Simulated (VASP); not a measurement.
# In2Ni3Se2 with rev-vdW-DF2 + U: from relaxation to properties, part 2 of 7

Aim: relax In2Ni3Se2, then compute properties on the relaxed cell. The start is a computed cell from the Materials Project.

VASP 6.6.1; rev-vdW-DF2, DFT+U (Ni d 3 eV), spin-polarised from a ferromagnetic start; plane waves and PAW (In_d, Ni, Se).

So far: Set-up; Relaxing cell and atoms (rev-vdW-DF2 + U).

### 2. Relaxing cell and atoms (rev-vdW-DF2 + U) (continued)

OUTCAR, selected parts (step 2):

```text
ion  position               nearest neighbor table
   1  0.000  0.000  0.000-   3 2.83   3 2.83   5 2.83   4 2.83   4 2.83   5 2.83   7 3.21   6 3.21
                             7 3.21   6 3.21   7 3.21   6 3.21   2 3.92   2 3.92   2 3.92   2 3.92
   2  0.500  0.500  0.500-   4 2.71   5 2.71   5 2.71   4 2.71   3 2.71   3 2.71   6 3.07   7 3.07
                             1 3.92   1 3.92   1 3.92   1 3.92   1 3.92   1 3.92
   3  0.000  0.000  0.500-   6 2.27   7 2.27   4 2.71   5 2.71   4 2.71   5 2.71   2 2.71   2 2.71
                             1 2.83   1 2.83
   4  0.000  0.500  0.000-   6 2.27   7 2.27   2 2.71   3 2.71   3 2.71   2 2.71   5 2.71   5 2.71
                             1 2.83   1 2.83
   5  0.500  0.000  0.000-   6 2.27   7 2.27   2 2.71   3 2.71   2 2.71   3 2.71   4 2.71   4 2.71
                             1 2.83   1 2.83
   6  0.283  0.283  0.283-   4 2.27   5 2.27   3 2.27   2 3.07   1 3.21   1 3.21   1 3.21
   7  0.717  0.717  0.717-   4 2.27   5 2.27   3 2.27   2 3.07   1 3.21   1 3.21   1 3.21

  LATTYP: Found a trigonal (rhomboedric) cell.
 ALAT       =     5.6610174529
 COS(alpha) =     0.5416406948

 Subroutine GETGRP returns: Found 12 space group operations
 (whereof 12 operations were pure point group operations)

The static configuration has the point symmetry D_3d.

 Found     19 irreducible k-points:

   k-points           NKPTS =     19   k-points in BZ     NKDIM =     19   number of bands    NBANDS=     47

   dimension x,y,z NGX =    40 NGY =   40 NGZ =   40
   dimension x,y,z NGXF=    80 NGYF=   80 NGZF=   80

   ENCUT  =  400.0 eV  29.40 Ry    5.42 a.u.   9.23  9.23  9.23*2*pi/ulx,y,z

   NELECT =      68.0000    total number of electrons

 k-points in reciprocal lattice and weights: Automatic mesh
   0.00000000  0.00000000  0.00000000       0.008
   0.20000000 -0.00000000  0.00000000       0.048
   0.40000000  0.00000000  0.00000000       0.048
   0.20000000  0.20000000  0.00000000       0.048
   0.40000000  0.20000000  0.00000000       0.096
  -0.40000000  0.20000000  0.00000000       0.096
  -0.20000000  0.20000000  0.00000000       0.048
   0.40000000  0.40000000  0.00000000       0.048
  -0.40000000  0.40000000  0.00000000       0.048
[...]
0.40000000  0.40000000  0.40000000       0.016
  -0.40000000  0.40000000  0.40000000       0.048

atom =   3  type =  2  l = 2

 onsite density matrix

spin component  1

  0.8849 -0.0000  0.0000  0.0103  0.0000
 -0.0000  0.7882 -0.0521 -0.0000  0.0386
  0.0000 -0.0521  0.8599 -0.0000  0.0403
  0.0103 -0.0000 -0.0000  0.9187 -0.0000
  0.0000  0.0386  0.0403 -0.0000  0.8790

spin component  2

  0.8849 -0.0000  0.0000  0.0103  0.0000
 -0.0000  0.7882 -0.0522 -0.0000  0.0387
  0.0000 -0.0522  0.8597 -0.0000  0.0404
  0.0103 -0.0000 -0.0000  0.9187 -0.0000
  0.0000  0.0387  0.0404 -0.0000  0.8790

 occupancies and eigenvectors

  o =  0.7401  v =  0.0000  0.0000  0.0000  0.0000  0.0000  0.0000  0.8039  0.4726 -0.0000 -0.3612      0.0000  0.0000  0.0000  0.0000  0.0000  0.0000  0.0000  0.0000  0.0000  0.0000
  o =  0.7403  v =  0.0000  0.8042  0.4721 -0.0000 -0.3611  0.0000  0.0000  0.0000  0.0000  0.0000      0.0000  0.0000  0.0000  0.0000  0.0000  0.0000  0.0000  0.0000  0.0000  0.0000
  o =  0.8759  v =  0.0000  0.0000  0.0000  0.0000  0.0000  0.0000  0.5942 -0.6096  0.0000  0.5247      0.0000  0.0000  0.0000  0.0000  0.0000  0.0000  0.0000  0.0000  0.0000  0.0000
  o =  0.8759  v =  0.0000  0.5937 -0.6096  0.0000  0.5252  0.0000  0.0000  0.0000  0.0000  0.0000      0.0000  0.0000  0.0000  0.0000  0.0000  0.0000  0.0000  0.0000  0.0000  0.0000
  o =  0.8820  v = -0.9628  0.0000  0.0000  0.2703  0.0000  0.0000  0.0000  0.0000  0.0000  0.0000      0.0000  0.0000  0.0000  0.0000  0.0000  0.0000  0.0000  0.0000  0.0000  0.0000
  o =  0.8820  v =  0.0000  0.0000  0.0000  0.0000  0.0000 -0.9628  0.0000  0.0000  0.2702  0.0000      0.0000  0.0000  0.0000  0.0000  0.0000  0.0000  0.0000  0.0000  0.0000  0.0000
  o =  0.9109  v =  0.0000  0.0000  0.0000  0.0000  0.0000  0.0000 -0.0278  0.6364 -0.0000  0.7709      0.0000  0.0000  0.0000  0.0000  0.0000  0.0000  0.0000  0.0000  0.0000  0.0000
  o =  0.9109  v =  0.0000 -0.0278  0.6368 -0.0000  0.7705  0.0000  0.0000  0.0000  0.0000  0.0000      0.0000  0.0000  0.0000  0.0000  0.0000  0.0000  0.0000  0.0000  0.0000  0.0000
  o =  0.9216  v =  0.0000  0.0000  0.0000  0.0000  0.0000  0.2702  0.0000  0.0000  0.9628  0.0000      0.0000  0.0000  0.0000  0.0000  0.0000  0.0000  0.0000  0.0000  0.0000  0.0000
  o =  0.9216  v =  0.2703  0.0000  0.0000  0.9628  0.0000  0.0000  0.0000  0.0000  0.0000  0.0000      0.0000  0.0000  0.0000  0.0000  0.0000  0.0000  0.0000  0.0000  0.0000  0.0000

atom =   4  type =  2  l = 2

 onsite density matrix

spin component  1

  0.8805 -0.0123  0.0349  0.0315  0.0025
 -0.0123  0.8861  0.0260  0.0565  0.0174
  0.0349  0.0260  0.8599 -0.0451 -0.0201
  0.0315  0.0565 -0.0451  0.8208 -0.0123
  0.0025  0.0174 -0.0201 -0.0123  0.8834

spin component  2

  0.8804 -0.0123  0.0349  0.0316  0.0026
 -0.0123  0.8861  0.0261  0.0565  0.0174
  0.0349  0.0261  0.8597 -0.0452 -0.0202
  0.0316  0.0565 -0.0452  0.8208 -0.0123
  0.0026  0.0174 -0.0202 -0.0123  0.8834

 occupancies and eigenvectors

  o =  0.7401  v =  0.0000  0.0000  0.0000  0.0000  0.0000 -0.3128 -0.4019  0.4726  0.6962  0.1806      0.0000  0.0000  0.0000  0.0000  0.0000  0.0000  0.0000  0.0000  0.0000  0.0000
  o =  0.7403  v = -0.3127 -0.4021  0.4721  0.6965  0.1806  0.0000  0.0000  0.0000  0.0000  0.0000      0.0000  0.0000  0.0000  0.0000  0.0000  0.0000  0.0000  0.0000  0.0000  0.0000
  o =  0.8759  v =  0.0000  0.0000  0.0000  0.0000  0.0000  0.4544 -0.2971 -0.6096  0.5146 -0.2624      0.0000  0.0000  0.0000  0.0000  0.0000  0.0000  0.0000  0.0000  0.0000  0.0000
  o =  0.8759  v =  0.4549 -0.2969 -0.6096  0.5142 -0.2626  0.0000  0.0000  0.0000  0.0000  0.0000      0.0000  0.0000  0.0000  0.0000  0.0000  0.0000  0.0000  0.0000  0.0000  0.0000
  o =  0.8820  v =  0.4814 -0.2341 -0.0000 -0.1351  0.8338  0.0000  0.0000  0.0000  0.0000  0.0000      0.0000  0.0000  0.0000  0.0000  0.0000  0.0000  0.0000  0.0000  0.0000  0.0000
  o =  0.8820  v =  0.0000  0.0000  0.0000  0.0000  0.0000  0.4814 -0.2340 -0.0000 -0.1351  0.8338      0.0000  0.0000  0.0000  0.0000  0.0000  0.0000  0.0000  0.0000  0.0000  0.0000
  o =  0.9109  v =  0.0000  0.0000  0.0000  0.0000  0.0000 -0.6676 -0.0139 -0.6364  0.0241  0.3854      0.0000  0.0000  0.0000  0.0000  0.0000  0.0000  0.0000  0.0000  0.0000  0.0000
[...]
0.0123  0.8861  0.0260 -0.0565  0.0174
 -0.0349  0.0260  0.8599  0.0451 -0.0201
  0.0315 -0.0565  0.0451  0.8208  0.0123
 -0.0025  0.0174 -0.0201  0.0123  0.8834

spin component  2

  0.8804  0.0123 -0.0349  0.0316 -0.0026
  0.0123  0.8861  0.0261 -0.0565  0.0174
 -0.0349  0.0261  0.8597  0.0452 -0.0202
  0.0316 -0.0565  0.0452  0.8208  0.0123
 -0.0026  0.0174 -0.0202  0.0123  0.8834

 occupancies and eigenvectors

  o =  0.7401  v =  0.0000  0.0000  0.0000  0.0000  0.0000  0.3128 -0.4019  0.4726 -0.6962  0.1806      0.0000  0.0000  0.0000  0.0000  0.0000  0.0000  0.0000  0.0000  0.0000  0.0000
  o =  0.7403  v =  0.3127 -0.4021  0.4721 -0.6965  0.1806  0.0000  0.0000  0.0000  0.0000  0.0000      0.0000  0.0000  0.0000  0.0000  0.0000  0.0000  0.0000  0.0000  0.0000  0.0000
  o =  0.8759  v =  0.0000  0.0000  0.0000  0.0000  0.0000 -0.4544 -0.2971 -0.6096 -0.5146 -0.2624      0.0000  0.0000  0.0000  0.0000  0.0000  0.0000  0.0000  0.0000  0.0000  0.0000
  o =  0.8759  v = -0.4549 -0.2969 -0.6096 -0.5142 -0.2626  0.0000  0.0000  0.0000  0.0000  0.0000      0.0000  0.0000  0.0000  0.0000  0.0000  0.0000  0.0000  0.0000  0.0000  0.0000
  o =  0.8820  v = -0.4814 -0.2341 -0.0000  0.1351  0.8338  0.0000  0.0000  0.0000  0.0000  0.0000      0.0000  0.0000  0.0000  0.0000  0.0000  0.0000  0.0000  0.0000  0.0000  0.0000
  o =  0.8820  v =  0.0000  0.0000  0.0000  0.0000  0.0000 -0.4814 -0.2340 -0.0000  0.1351  0.8338      0.0000  0.0000  0.0000  0.0000  0.0000  0.0000  0.0000  0.0000  0.0000  0.0000
  o =  0.9109  v =  0.0000  0.0000  0.0000  0.0000  0.0000 -0.6676  0.0139  0.6364  0.0241 -0.3854      0.0000  0.0000  0.0000  0.0000  0.0000  0.0000  0.0000  0.0000  0.0000  0.0000
  o =  0.9109  v = -0.6673  0.0139  0.6368  0.0241 -0.3853  0.0000  0.0000  0.0000  0.0000  0.0000      0.0000  0.0000  0.0000  0.0000  0.0000  0.0000  0.0000  0.0000  0.0000  0.0000
  o =  0.9216  v =  0.0000  0.0000  0.0000  0.0000  0.0000 -0.1351  0.8338  0.0000 -0.4814  0.2340      0.0000  0.0000  0.0000  0.0000  0.0000  0.0000  0.0000  0.0000  0.0000  0.0000
  o =  0.9216  v = -0.1351  0.8338  0.0000 -0.4814  0.2341  0.0000  0.0000  0.0000  0.0000  0.0000      0.0000  0.0000  0.0000  0.0000  0.0000  0.0000  0.0000  0.0000  0.0000  0.0000

 average (electrostatic) potential at core
       1 -93.5114       2 -93.3567       3 -82.5156       4 -82.5156       5 -82.5156
       6 -51.1511       7 -51.1511

 E-fermi :   7.7713

 spin component 1
 k-point     1 :       0.0000    0.0000    0.0000
  band No.  band energies     occupation
    ...
     32       6.5191      1.00000
     33       6.5191      1.00000
     34       6.9557      1.00000
     35       7.3048      1.00000
     36       7.3048      1.00000
     37       7.7718      0.49472
     38       8.2397      0.00000
     39      11.6214      0.00000
     40      11.6214      0.00000
     41      13.0279      0.00000
    ...

 k-point     2 :       0.2000   -0.0000    0.0000
  band No.  band energies     occupation
    ...
     31       6.1821      1.00000
     32       6.4797      1.00000
     33       6.8544      1.00000
     34       7.3069      1.00000
     35       7.5738      1.00000
     36       7.9246      0.00001
     37       8.5018      0.00000
     38       9.5488      0.00000
     39      11.7461      0.00000
     40      11.8634      0.00000
    ...

 k-point     3 :       0.4000    0.0000    0.0000
  band No.  band energies     occupation
    ...
     30       6.1344      1.00000
     31       6.2690      1.00000
     32       6.3298      1.00000
     33       7.4141      1.00000
     34       7.5300      1.00000
     35       8.1649      0.00000
     36       8.9734      0.00000
     37       9.3326      0.00000
     38      10.5093      0.00000
     39      11.3099      0.00000
    ...

 k-point     4 :       0.2000    0.2000    0.0000
  band No.  band energies     occupation
    ...
     30       6.2091      1.00000
     31       6.3661      1.00000
     32       6.4367      1.00000
     33       6.6281      1.00000
     34       7.0188      1.00000
     35       8.0988      0.00000
     36       8.5526      0.00000
     37       8.6961      0.00000
     38       9.3877      0.00000
     39      11.2852      0.00000
    ...

 k-point     5 :       0.4000    0.2000    0.0000
  band No.  band energies     occupation
    ...
     30       6.2536      1.00000
     31       6.2984      1.00000
     32       6.4829      1.00000
     33       6.8917      1.00000
     34       7.2282      1.00000
     35       8.3846      0.00000
     36       9.4893      0.00000
     37       9.6198      0.00000
     38      10.0005      0.00000
     39      10.9551      0.00000
    ...

 k-point     6 :      -0.4000    0.2000    0.0000
  band No.  band energies     occupation
    ...
     29       6.0006      1.00000
     30       6.1396      1.00000
     31       6.3293      1.00000
     32       6.3834      1.00000
     33       6.9043      1.00000
     34       7.8029      0.18565
     35       8.0946      0.00000
     36       9.0986      0.00000
     37      10.1011      0.00000
     38      10.6459      0.00000
    ...

Total vdW correction in eV:     11.0384528

  Total        0.0108545      0.0108545     -0.0113766      0.0000000     -0.0000000     -0.0000000
  in kB        0.1460775      0.1460775     -0.1531035      0.0000000     -0.0000000     -0.0000000
  external PRESSURE =       0.0463505 kB  Pullay stress =       0.0000000 kB

  energy-cutoff  :      400.00
  volume of cell :      119.05
      direct lattice vectors                 reciprocal lattice vectors
     2.694322268  1.555567687  4.734220609     0.185575425  0.107142022  0.070409337
    -2.694322268  1.555567687  4.734220609    -0.185575425  0.107142022  0.070409337
     0.000000000 -3.111135373  4.734220609     0.000000000 -0.214284043  0.070409337

 POSITION                                       TOTAL-FORCE (eV/Angst)
 -----------------------------------------------------------------------------------
     -0.00000      0.00000      0.00000         0.000000      0.000000      0.000000
      0.00000      0.00000      7.10133        -0.000000      0.000000      0.000000
      0.00000     -1.55557      2.36711         0.000000      0.000000      0.000000
     -1.34716      0.77778      2.36711         0.000000      0.000000      0.000000
      1.34716      0.77778      2.36711        -0.000000      0.000000      0.000000
      0.00000      0.00000      4.01552        -0.000000     -0.000000     -0.000536
      0.00000      0.00000     10.18714         0.000000      0.000000      0.000536
 -----------------------------------------------------------------------------------
    total drift:                               -0.000000      0.000000     -0.000000

  FREE ENERGIE OF THE ION-ELECTRON SYSTEM (eV)
  ---------------------------------------------------
  free  energy   TOTEN  =       -10.2468681818 eV

  energy  without entropy=      -10.2436381692  energy(sigma->0) =      -10.24525318

Total vdW correction in eV:     11.0384216

 reached required accuracy - stopping structural energy minimisation

 total charge
# of ion       s       p       d       tot
------------------------------------------
    1        0.900   0.517   9.881  11.298
    2        0.938   0.579   9.882  11.400
    3        0.415   0.465   8.629   9.509
    4        0.415   0.465   8.629   9.509
    5        0.415   0.465   8.629   9.509
    6        1.468   2.342   0.082   3.893
    7        1.468   2.342   0.082   3.893
--------------------------------------------------
tot          6.020   7.175  45.814  59.010

 magnetization (x)
# of ion       s       p       d       tot
------------------------------------------
    1       -0.000   0.000  -0.000  -0.000
    2        0.000  -0.000   0.000   0.000
    3        0.000  -0.000   0.000   0.000
    4        0.000  -0.000   0.000   0.000
    5        0.000  -0.000   0.000   0.000
    6        0.000   0.000   0.000   0.000
    7        0.000   0.000   0.000   0.000
--------------------------------------------------
tot          0.000  -0.000   0.001   0.001

[... 6 further parts left out ...]
```

CONTCAR:

```
In2Ni3Se2
   1.00000000000000
     2.6943222679820109    1.5555676867318928    4.7342206087323611
    -2.6943222679820109    1.5555676867318928    4.7342206087323611
     0.0000000000000000   -3.1111353733640130    4.7342206087322447
  In              Ni              Se
     2     3     2
Direct
     0.0000000000000000    0.0000000000000000    0.0000000000000000
     0.5000000000000000    0.5000000000000000    0.5000000000000000
     0.0000000000000000    0.0000000000000000    0.5000000000000000
     0.0000000000000000    0.5000000000000000    0.0000000000000000
     0.5000000000000000    0.0000000000000000    0.0000000000000000
     0.2827300092232880    0.2827300092232880    0.2827300092232879
     0.7172699907767122    0.7172699907767122    0.7172699907767122
```

The moments of the start collapse, so the state is non-magnetic; other starts or orders were not tried. The k-mesh is coarse for a metal. The PAW data sets were made with PBE, which is usual practice but a small mismatch for other functionals. The run keeps the 12 symmetry operations of its start, so it cannot find a distortion of lower symmetry.

Step by step:

```tsv
step	energy less that of the first step (eV)	largest force (eV/Å)	pressure (GPa)	volume (Å³)
1	0.0000	0.0513	-0.76	120.02
2	-0.0019	0.1113	0.48	118.61
3	-0.0026	0.0548	0.05	119.09
4	-0.0033	0.0103	0.04	118.99
5	-0.0035	0.0227	0.02	118.92
6	-0.0035	0.0246	0.02	118.92
7	-0.0035	0.0274	0.05	118.91
8	-0.0036	0.0207	-0.04	118.99
9	-0.0036	0.0177	0.00	119.03
10	-0.0036	0.0112	-0.09	119.11
11	-0.0036	0.0145	0.00	119.07
12	-0.0036	0.0131	-0.08	119.08
13	-0.0036	0.0164	0.02	119.01
14	-0.0036	0.0005	0.00	119.05
```

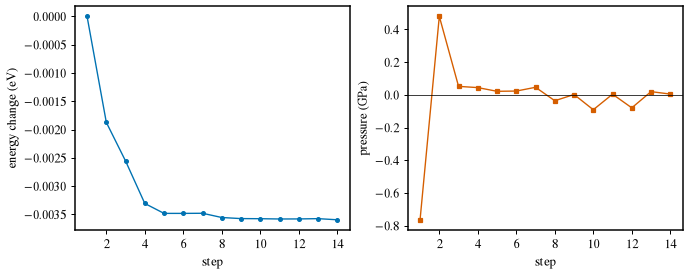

Energy and pressure along the relaxation.

```tsv
conventional cell, symmetrised	before	after	change
a (Å)	5.420	5.389	-0.6 %
b (Å)	5.420	5.389	-0.6 %
c (Å)	14.152	14.203	+0.4 %
volume (Å³/atom)	17.15	17.01	-0.8 %
```

Final coordinates:

```xyz
7
Lattice="2.6943 1.5556 4.7342 -2.6943 1.5556 4.7342 0.0000 -3.1111 4.7342" Properties=species:S:1:pos:R:3 pbc="T T T"
In    0.0000    0.0000    0.0000
In    0.0000    0.0000    7.1013
Ni    0.0000   -1.5556    2.3671
Ni   -1.3472    0.7778    2.3671
Ni    1.3472    0.7778    2.3671
Se    0.0000    0.0000    4.0155
Se    0.0000    0.0000   10.1871
```

Numbers from this step:

```
electrons                                         : 68
bands                                             : 47
irreducible k points                              : 19
symmetry operations                               : 12
free energy (TOTEN)                               : -10.25 eV
energy at zero smearing                           : -10.25 eV
Fermi energy                                      : 7.771 eV
pressure                                          : 0.004635 GPa
moment of the cell, from the last line of the log : 0 μB
metallic                                          : yes
SCF cycles over all ionic steps                   : 99
```

The spin moment in the PAW sphere vanishes on all atoms.

It ends with a largest force of 0.001 eV/Å and a pressure of 0.00 GPa.

Measured cost of this study's runs, whether or not they are used above (VASP, rev-vdW-DF2+U, spin-polarised, In2Ni3Se2, 7 atoms, cutoff 400 eV), all on 4 MPI ranks of AMD EPYC 9R14 (Zen 4), shared host:

| run | k-mesh | wall time |
| --- | --- | --- |
| cell relaxation | 5×5×5 | 16 min |
| SCF | 5×5×5 | 75 s |
| SCF and bands | 5×5×5 | 5.5 min |
| SCF and DOS | 8×8×8 | 5.5 min |
| SCF and optical response | 8×8×8 | 8.4 min |
| finite displacements | 7×7×7 | 69 min |

(Continued in part 3 of 7.)

[Lines on the potential files, build, host, timing and source positions are cut from VASP's logs without a mark.]

[Logs are printed without paths, hosts, clocks, repeated set-up lines and the standing remarks that a program may print on its own settings, such as how far it seeks lower states.]

[Hosts, paths, dates, database ids (printed as entryN), source tags and the programs' standing remarks are cut or masked in the printed files.]

[A measured line is paired with the nearest computed mode of its activity, which favours agreement.]

[In band tables of VASP the shares of atoms and orbitals are scaled to a sum of 1 inside the atoms' spheres.]
